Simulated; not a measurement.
# Formation energy and levels of the substitutional impurity Y_Sr in SrO (Fm-3m), part 2 of 2

Wanted: the transition levels of a substitutional impurity in SrO (Fm-3m), from a cell of 54 host atoms with 1 Sr taken out and 1 Y put in.

Place-levels on r2SCAN runs: charge-transition levels and formation energies with image-charge correction and potential alignment at the atomic sites; PAW set soft_1.

So far: Starting point; The runs of each charge state; place-levels, r2SCAN.

## (3) place-levels, r2SCAN (continued)

Levels between the charges placed, in eV above the valence top:

```csv
,gap (eV),(+1/0),(0/−1)
r2SCAN,3.80,3.84,3.85
```

Corrections by state:

```csv
charge,moment (μB),image terms and alignment (eV),band filling (eV),ε used,"over the lowest of its charge, as the program ranks them, band filling apart (eV)"
+1,0.0,0.132,-,21.43,0.000
0,1.0,0.000,-0.094,-,0.000
−1,0.0,0.035,-0.341,21.43,0.000
−1,2.0,0.034,-,21.43,0.326
```

The charged structures listed were also run neutral, and place-levels reads from each pair, by the potential or the spins, how wide the charge is by which they differ; that can be the carrier of either run.

```csv
charge,rms radius (Å),spread where it is widest against the cell (Å),wide from (Å),reading
+1,7.4,4.25,1.55,wide
−1,7.5,4.32,1.55,wide
```

The neutral runs of these pairs need not share the spin of the lowest neutral state, and very wide values only mean spread over the cell.

From the program's caveats on the states, each cut to its opening words:

- charge +1, −1 (2 μB): how wide its charge is, is not read beside other atoms or cores, and a band state would take no correction
- charge +1, 0 (1 μB), −1, −1 (2 μB): its alignment with the host at atomic sites is doubtful: the cell is too small to show whether the defect's potential has decayed: take a larger one
- charge 0 (1 μB): a band-filling correction moves a carrier to the host's band edge, which changes its energy by -0.094 eV
- charge 0 (1 μB): its moments are held at its close (magnetization.spin_locking), by a field of 0.089 eV a Bohr magneton, and its energy and levels are of the state that this [...]
- charge 0 (1 μB), −1 (2 μB): flagged: stability check not made
- charge −1: it parts from the run at its places by a charge that spreads by about 4.3 Å along one vector (1.5 Å or more is wide), by its potential at epsilon 3.86, taken [...]
- charge −1: a band-filling correction moves a carrier to the host's band edge, which changes its energy by -0.341 eV
- charge −1: the host's ions (past the first shell or, of a walk that freed a part, those that it held) aren't shown at rest: they stand up to 0.021 Å off their sites, 0.07 [...]
- charge −1 (2 μB): its moments are held at its close (magnetization.spin_locking), by a field of 0.277 eV a Bohr magneton, and its energy and levels are of the state that this [...]

Chemical potentials of the elements' reference phases, run alike. Formation energies (elemental references), with the Fermi level at the valence top and at the conduction bottom (gap 3.80 eV):

```csv
charge,at valence top (eV),at conduction bottom (eV),correction included (eV)
+1,-3.97,-0.17,0.13
0,-0.13,-0.13,-0.09
−1,3.73,-0.07,-0.31
```

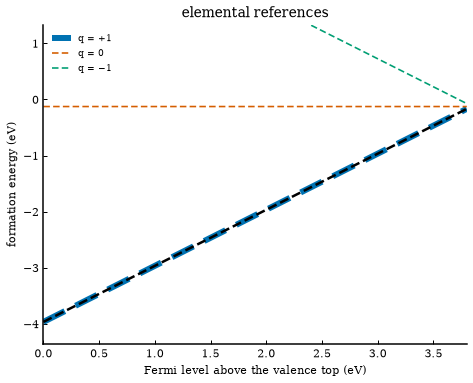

Formation energy against Fermi level; the thick line follows the lowest charge state.

## (4) Effect of the sampling

The relaxations' own energies give the levels at their sampling, for comparison.

Input file levels.relax_mesh.yaml:

```yaml
host:
  run: host.relax.run
  levels_from: { run: edges.relax.run }
states: [qm1.relax.run, q0_M1.relax.run, qp1.relax.run, qm1_M2.relax.run]
chemical_potentials:
  Sr:
    energy: -3555.131429
    dataset: "<sha256 of the dataset>"
  "Y":
    energy: -3859.72699
    dataset: "<sha256 of the dataset>"
```

Run with:

```
> dft place-levels levels.relax_mesh.yaml -- --threads 4 --pin off --max-ram 15073MiB
```

What it wrote:

```text
[...]
formation energy of charge +1: -3.970 eV with the Fermi level at the valence edge
formation energy of charge 0: -0.120 eV with the Fermi level at the valence edge
formation energy of charge -1: +3.755 eV with the Fermi level at the valence edge
  edges by r2scan of host.levels_from (edges.relax.run), its mesh sampled to repeats of 32.84 Å (the valence edge +0.075 eV and the conduction edge -0.477 eV from those of the host's own run), gap 3.799 eV; the host is sampled to repeats of 10.95 Å
[... the lines on each state left out ...]
```

Run time: 0.22 s. Hardware: 4 threads of Intel Xeon Platinum 8375C at 2.90GHz (Ice Lake), shared host.

Levels between neighbouring charges, in eV above the valence top:

```csv
,gap (eV),(+1/0),(0/−1)
"one point at (¼, ¼, ¼)",3.80,3.85,3.88
a 2×2×2 shifted mesh,3.80,3.84,3.85
```

Going from one point at (¼, ¼, ¼) to a 2×2×2 shifted mesh moves formation energies against the elements by up to 0.03 eV; band-filling terms, which differ between samplings, are in these energies.

## (5) What came out

```json
{
 "gap of the host": "3.80 eV (r2SCAN)",
 "level (plus 1/0)": "3.84 eV above the valence top, past the conduction bottom (3.93 eV above the valence top without the band-filling term)",
 "level (0/minus 1)": "3.85 eV above the valence top, past the conduction bottom (4.10 eV above the valence top without the band-filling term)",
 "lowest of the charges placed, just above the valence top (0.02 eV)": "+1",
 "lowest of the charges placed, just below the conduction bottom (0.02 eV)": "+1",
 "lowest formation energy at mid-gap of the charges run, elemental references": "-2.07 eV"
}
```

Of the charges placed (−1, 0 and +1), +1 is the lowest from 0.02 eV above the valence top to 0.02 eV below the conduction bottom, a gap of 3.80 eV. Charges above +1 were not placed, so these runs say nothing of levels that involve them. States placed: +1 at 0 μB; 0 at 1 μB; −1 at 0 μB and 2 μB. Other spin states or structures, where not listed, weren't placed. The program finds carriers beyond a band edge of the host and adds a band-filling term at charge −1 (-0.34 eV) and 0 (-0.09 eV); steps to such a charge show no bound level, and a defect level inside a band would be read the same way. Y is taken at its element; compounds, which aren't counted here, bound the chemical potentials and would shift these formation energies. The lowest formation energy (elemental references) is negative across the gap, so the defect would form by itself: these chemical potentials lie beyond what competing compounds allow, or the host is unstable against it. Going from one point at (¼, ¼, ¼) to a 2×2×2 shifted mesh moves formation energies against the elements by up to 0.03 eV; band-filling terms, which differ between samplings, are in these energies. The program doubts the alignment of potentials for at least one state, a sign that the cell is small. Limits: r2SCAN makes the gap too small and tends to spread out bound carriers; where a gas molecule sets a chemical potential or the host's formation energy, its binding is uncorrected; force components of up to 0.12 eV/Å remain in a run at the final settings.

[Logs are printed without paths, hosts, clocks, repeated set-up lines and the standing remarks that a program may print on its own settings, such as how far it seeks lower states.]

[Hosts, paths, dates, database ids (printed as entryN), source tags and the programs' standing remarks are cut or masked in the printed files.]

[Where a table of states has a column of steps, it counts the stored structures, which are thinned; the runs took as many ionic steps or more.]

[A defect's name tells the site on which it was built; relaxed atoms can leave that site.]

[For some hosts the program warned that the k-mesh of the response run may be too coarse for force constants and the static dielectric constant; such warnings are not shown here.]
